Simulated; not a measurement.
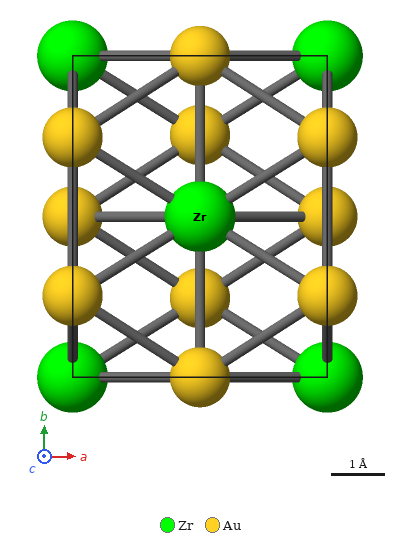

Fig. 1: The input geometry (ball-and-stick view of the cell of the calculation, along the c axis). An atom can appear more than once, as a periodic image. Near neighbours in the periodic cell (some may lie outside the picture): Zr has 12 Au at 2.89 to 3.06 Å; Au has 8 Au at 2.86 to 3.11 Å and 4 Zr at 2.89 to 3.06 Å.

# Single-point calculation, with input and output: ZrAu3

System: ZrAu3 (Pmmn, 8 atoms in the cell).
Method: DFT PBE, scalar-relativistic, plane waves, PAW, no spin polarisation.

The structure derives from a Materials Project entry.

### Input
```yaml
crystal:
  lattice:
    - [4.8554614, 0.0, 0.0]
    - [0.0, 6.12116902, 0.0]
    - [0.0, 0.0, 4.91746747]
  atoms:
    - { symbol: Zr, position: [0.5, 0.5, 0.66091154] }
    - { symbol: Zr, position: [0.0, 0.0, 0.33908846] }
    - { symbol: Au, position: [0.5, 0.75364038, 0.16530447] }
    - { symbol: Au, position: [0.5, 0.24635962, 0.16530447] }
    - { symbol: Au, position: [0.0, 0.74635962, 0.83469553] }
    - { symbol: Au, position: [0.0, 0.25364038, 0.83469553] }
    - { symbol: Au, position: [0.0, 0.5, 0.33989636] }
    - { symbol: Au, position: [0.5, 0.0, 0.66010364] }
basis:
  ecutwfc: 420
  fft_grid_basis: typed
kpoints:
  mp_grid: { grid: [8, 6, 8] }
hamiltonian:
  xc: pbe
  pseudopotentials: { kind: paw }
scf:
  occupations: { method: gaussian, width: 0.05 }
  n_extra_bands: 8
output:
  forces: true
  stress: false
  eigenvalues: true
  bader: false
  write_density: false
  volumetric_format: npy
  band_densities:
    - { e_range: [-0.25, 0.25] }
    - { e_range: [-1.2, 0.0] }
    - { e_range: [0.0, 1.2] }
    - { e_range: [-9.28, -6.17] }
    - { e_range: [-6.17, -3.09] }
    - { e_range: [-27.8, -27.66] }
  dos:
    e_range: [-30, 8]
    de: 0.02
    method: { smearing: { sigma: 0.03, scheme: gaussian } }
    projected: { site_lists: { Au: [Au], Zr: [Zr] } }
checkpoint:
  read: start.run
  write: ck
  compress: false
  write_wavefunctions: false
  write_every: 100000
```

Run on 2 threads of Intel Xeon @ 2.70GHz, 189 GiB of memory available, shared host.

Run as:
```bash
dft run input.yaml --threads 2 --pin off --max-ram 4096MiB --backend cpu --events-out ev --progress --plain --runs-dir out
```

### Output
```
scf.n_extra_bands = 8 over 69 filled bands (N_el = 138.0): the run solves 77 bands
Engine: dft, x86_64-unknown-linux-gnu
Pseudopotentials: kind: paw
Pseudopotential: Zr, paw, valence charge 12, recommended cutoff 420 eV (normal), Zr.paw
Pseudopotential: Au, paw, valence charge 19, recommended cutoff 420 eV (normal), Au.paw
Functional definition: PBE
  parameter kappa = 0.804
  parameter beta = 0.06672455060314922
  exchange = pbe_x(kappa = kappa, mu = beta*pi^2/3)
  correlation = pbe_c(beta = beta)
Crystal: 8 atoms, lattice volume = 146.153 Å³
Basis set: ecut = 420 eV, 2853 PW (Γ), exchange–correlation on 72×90×72 points (8 copies of the dense FFT grid, shifted against one another)
Bands: 77, of which v1, the nominal top of the filled ones, is band 69 counted from 1 (68 counted from 0)
Symmetry: 8 space group operations
Space group: Pmmn (ITA 59), of the structure as read, at distance tolerance 5.3e-5 Å
k-points: 100 of 384
Non-local potential: Zr, projectors of the file, l = 0: 3, l = 1: 2, l = 2: 2, l = 3: 2
Non-local potential: Au, projectors of the file, l = 0: 3, l = 1: 2, l = 2: 2, l = 3: 1
PAW form: soft (Blöchl's): semilocal exchange-correlation on the pseudo side does not see the compensation charge
PAW one-centre angular grid: Zr, 590 points (default); XC on 64 Gauss nodes
PAW one-centre angular grid: Au, 590 points (default); XC on 64 Gauss nodes
Initial density: read from a saved state, or passed on in memory by an earlier SCF of this step, an earlier step, the calling program or the single point that the run made first
Stability of the state it starts from, as read at its close in the unpolarized treatment: not read negative (Ritz values of 1 − χ₀K, real part plus size of imaginary part, from 1.1 to 1.7, by its mixing steps under the symmetry group of the SCF that read it)
Initial wavefunctions: pseudopotential atomic-orbital guess
Functional: x = pbe(κ = 0.804, μ = 0.2195149727645171), c = pbe(β = 0.06672455060314922)
iter 1 solved again at ethr=1.03e-8 eV; its pass at ethr=3.10e-3 eV (dr2=1.42e-5 eV) is discarded
SCF iter   1: F=—  HF=-87267.824938 eV  |F-HF|=—  |Δ(HF+E_count)|=         —  Δρ=5.62e-6  dr2=7.61e-8  ethr=1.03e-8  ⟨swp⟩=4.2  Hψ=48789  notcnv=0
preconditioner: auto → Kerker (q_TF=auto, 2.702 Å⁻¹)  [metal: Δε(μ)=0.003 eV  Ē_g=9.374 eV  σ=0.050 eV  W_gap=0.03  n_scr=40 (ndim 8)  ℏωp=28.5 eV  f_vac=0.000  D(μ)=4.26/eV (n_scr^D=28)]
SCF iter   2: F=-87267.824938 eV  HF=-87267.824938 eV  |F-HF|=1.66e-8  |Δ(HF+E_count)|=   8.51e-9  Δρ=3.61e-6  dr2=3.39e-8  ethr=5.52e-11  ⟨swp⟩=6.0  Hψ=28394  notcnv=0
SCF 1 converged in 2 iterations: F = -87267.824938 eV  dr2 = 3.39e-8
  greatest PAW one-centre occupation: 1.000 electrons in one spin orbital (limit 2), on the Au atom at site 7 (counted from 0), in its partial waves of l = 0
NSCF: frozen V_eff on 100 k-points
SCF converged after 2 iterations
Free energy (F): -87267.824938 eV
Harris-Foulkes:  -87267.824938 eV  (|F-HF|=1.66e-8)
Internal energy: -87267.819609 eV  (E = F + TS)
E sigma→0 (E₀):  -87267.822273 eV
Entropy (-TS):   -0.005329 eV (-0.666 meV/atom)
Fermi energy:    19.314151 eV
--- Per-component energies (eV) ---
  E_band       = -1541.372406
  E_kinetic    = 4292.455495
  E_local      = -12407.046574  (includes V_loc(G=0)·N_el)
  E_nonlocal   = 589.527619
  E_hartree    = 5172.776681
  E_xc         = -1697.217115
  E_vxc        = -2041.141143  (∫ρ·V_xc dr)
  E_paw        = -64140.841359  (= ΣΔE_a)
  E_vpaw       = -2320.726665  (= ΣTr[D̂ρ^β])
  E_aug_tail   = 0.008512  (compensation charges beyond the density's cutoff)
  E_ewald      = -19077.482868
  E_smearing   = -0.005329  (= −TS)
  E_closure    = 0.000000  (closes the sum)
  Σ components = -87267.824938   (vs F -87267.824938, Δ=0.00e0)
--- Forces (eV/Å), atoms counted from 1 ---
  atom   1  Zr     0.00000000     0.00000000     0.04473548
  atom   2  Zr     0.00000000     0.00000000    -0.04473548
  atom   3  Au     0.00000000    -0.04452766    -0.00792327
  atom   4  Au     0.00000000     0.04452766    -0.00792327
  atom   5  Au     0.00000000     0.04452766     0.00792327
  atom   6  Au     0.00000000    -0.04452766     0.00792327
  atom   7  Au     0.00000000     0.00000000    -0.05041984
  atom   8  Au     0.00000000     0.00000000     0.05041984
  max |Σ_I F_I| component: 6.94e-18 eV/Å
--- Band table (eV; the first three rows and the last of 100) ---
  k-point 0: bands = ["-86.7562", "-86.7559", "-86.7115", "-86.7103", "-86.7086", "-86.7071", "-38.2467", "-38.2320", "-38.2157", "-38.1932", "-38.1924", "-38.1709", "-38.1624", "-38.1599", "-38.1586", "-38.1406", "-38.1370", "-38.1304", "-38.1149", "-38.1034", "-38.0945", "-38.0931", "-38.0610", "-38.0610", "-30.3972", "-30.3938", "-8.4454", "-8.4399", "-8.4193", "-8.4107", "-8.4045", "-8.3752", "10.0560", "12.1687", "12.6633", "12.8343", "13.0291", "13.0997", "13.2543", "13.3311", "13.4648", "13.6038", "13.6094", "13.8521", "13.9997", "14.0735", "14.1696", "14.4636", "14.5034", "14.5974", "14.6098", "14.9231", "15.0266", "15.0317", "15.0502", "15.3429", "15.5070", "15.5576", "15.6116", "15.7541", "15.9049", "15.9989", "16.3338", "16.5546", "17.5468", "17.9063", "17.9910", "18.5357", "19.8565", "20.2096", "20.2198", "20.2668", "20.8999", "21.2473", "21.2847", "21.5734", "22.2366"]
  k-point 1: bands = ["-86.7562", "-86.7558", "-86.7115", "-86.7103", "-86.7086", "-86.7071", "-38.2438", "-38.2288", "-38.2148", "-38.1979", "-38.1936", "-38.1782", "-38.1626", "-38.1598", "-38.1480", "-38.1450", "-38.1381", "-38.1318", "-38.1135", "-38.1021", "-38.0945", "-38.0924", "-38.0622", "-38.0603", "-30.3970", "-30.3938", "-8.4463", "-8.4413", "-8.4197", "-8.4094", "-8.4042", "-8.3752", "10.1873", "12.2663", "12.7086", "12.8340", "12.9921", "13.0754", "13.2339", "13.2696", "13.2781", "13.2951", "13.3888", "14.1230", "14.1316", "14.2097", "14.3379", "14.5007", "14.5297", "14.5857", "14.6136", "14.9665", "15.0111", "15.0430", "15.0433", "15.2692", "15.3532", "15.4898", "15.5250", "15.7840", "16.0493", "16.1354", "16.3776", "16.5440", "17.2071", "17.9271", "18.1807", "18.3949", "19.5953", "19.8898", "20.5472", "20.6381", "20.7941", "21.0184", "21.1834", "21.2378", "22.4796"]
  k-point 2: bands = ["-86.7561", "-86.7558", "-86.7117", "-86.7103", "-86.7086", "-86.7071", "-38.2356", "-38.2200", "-38.2124", "-38.2059", "-38.1949", "-38.1925", "-38.1619", "-38.1597", "-38.1518", "-38.1413", "-38.1407", "-38.1323", "-38.1093", "-38.1003", "-38.0946", "-38.0910", "-38.0634", "-38.0602", "-30.3965", "-30.3939", "-8.4484", "-8.4448", "-8.4204", "-8.4064", "-8.4036", "-8.3750", "10.5659", "12.5123", "12.7167", "12.7702", "12.8622", "12.9139", "12.9536", "13.0782", "13.1806", "13.2180", "13.3364", "14.2388", "14.2760", "14.3993", "14.4096", "14.5662", "14.6653", "14.6863", "14.7116", "14.8719", "15.0048", "15.0175", "15.0907", "15.1365", "15.1595", "15.3005", "15.4472", "15.8635", "16.1376", "16.3623", "16.4836", "16.5056", "16.7529", "17.9813", "18.2123", "18.2224", "18.9158", "19.9873", "20.3346", "20.7167", "20.9213", "20.9770", "21.1991", "21.7340", "22.4074"]
  k-point 99: bands = ["-86.7558", "-86.7558", "-86.7097", "-86.7097", "-86.7093", "-86.7093", "-38.2243", "-38.2243", "-38.2040", "-38.2040", "-38.1921", "-38.1921", "-38.1854", "-38.1854", "-38.1316", "-38.1316", "-38.1182", "-38.1182", "-38.1153", "-38.1153", "-38.0830", "-38.0830", "-38.0806", "-38.0806", "-30.3940", "-30.3940", "-8.4472", "-8.4472", "-8.4253", "-8.4253", "-8.3861", "-8.3861", "12.7209", "12.7209", "12.7933", "12.7933", "12.8051", "12.8051", "13.1720", "13.1720", "13.5642", "13.5642", "13.6539", "13.6539", "14.1052", "14.1052", "14.2535", "14.2535", "14.5160", "14.5160", "14.6048", "14.6048", "14.8537", "14.8537", "15.1662", "15.1662", "15.1746", "15.1746", "16.0285", "16.0285", "16.1253", "16.1253", "16.5743", "16.5743", "17.2547", "17.2547", "17.3960", "17.3960", "17.4130", "17.4130", "20.8047", "20.8047", "21.0268", "21.0268", "21.1806", "21.1806", "21.5225"]
--- Band densities, each state counted as filled ---
  window                                       electrons  max residual (eV)  cut levels
  e_range: [-0.25, 0.25]                        2.104167             2.0e-4           0
  e_range: [-1.2, 0]                            4.296875             2.5e-6           0
  e_range: [0, 1.2]                             4.265625             1.9e-6           0
  e_range: [-9.28, -6.17]                      12.177083             2.4e-6           0
  e_range: [-6.17, -3.09]                      48.494792             2.3e-6           0
  e_range: [-27.8, -27.66]                     12.000000             1.2e-6           0
```

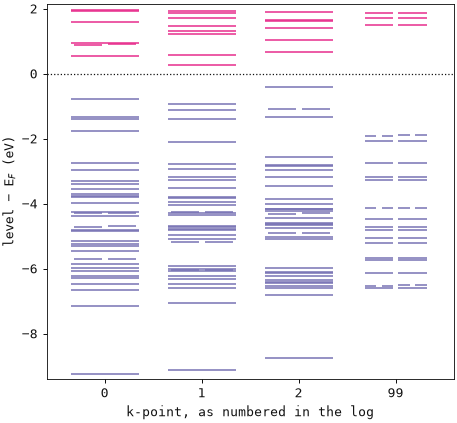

Fig. 2: Kohn–Sham levels near the Fermi level (dotted) at the few k-points that the log prints; levels within 0.02 eV of each other stand side by side. The system is metallic on the full mesh.

### Key numbers

```json
{"quantity": "outcome", "value": "converged"}
{"quantity": "space group (tolerance 0.01 Å)", "value": "Pmmn (59)"}
{"quantity": "electrons treated", "value": "138"}
{"quantity": "free energy", "value": "−87267.8249 eV"}
{"quantity": "Fermi energy", "value": "19.314 eV"}
{"quantity": "gap on the k-point mesh", "value": "none (metallic)"}
{"quantity": "largest force (length of the vector)", "value": "0.050 eV/Å"}
{"quantity": "wall time", "value": "57 s (CPU time 1.9 min)"}
{"quantity": "peak memory", "value": "1.2 GiB"}
```

### Notes

Spin–orbit coupling is left out, which matters for Au.
